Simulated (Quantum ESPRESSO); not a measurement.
# Which phonons couple to the electrons of Sr

Sr in the cubic space group Fm3̄m, with a = 5.796 Å. Computed with LDA in Quantum ESPRESSO: phonons by linear response on 4 × 4 × 4 wavevectors and couplings interpolated to a 32 × 32 × 32 mesh.

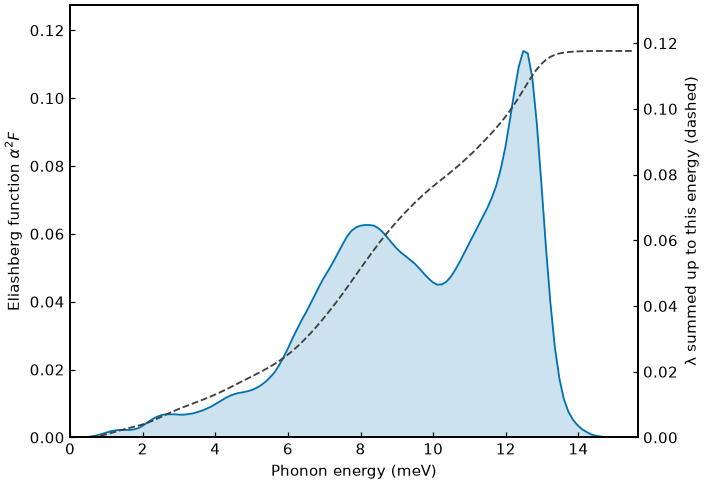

α²F counts the phonons at each energy, weighted by how strongly they scatter electrons at the Fermi level; λ is twice the integral of α²F(ω)/ω. The dashed line ends at λ = 0.12. Phonons under 8.5 meV supply half of it. The logarithmic mean of the phonon energies, weighted by the coupling, is 7.6 meV. The density of states at the Fermi level is 0.34 per eV, spin and cell.

Measured cost of this study's runs, whether or not they are used above (LDA, Sr, 1 atom, cutoff 925.2 eV), all on 8 MPI ranks of Arm Neoverse V2, shared host:

| program | run | k-mesh | q-mesh | fine q-mesh | dense mesh | wall time |
| --- | --- | --- | --- | --- | --- | --- |
| Quantum ESPRESSO's pw.x | SCF | 12×12×12 | – | – | – | 6.2 s |
| Quantum ESPRESSO's ph.x | phonons by linear response | 12×12×12 | 4×4×4 | – | – | 25 min |
| Quantum ESPRESSO's epw.x | Eliashberg function and coupling | 8×8×8 | 4×4×4 | 16×16×16 | 32×32×32 | 7.6 min |

Each time is that of one step. Some steps read the files of earlier runs, which need not all be listed here.

[This study's Quantum ESPRESSO runs used version 7.5.]
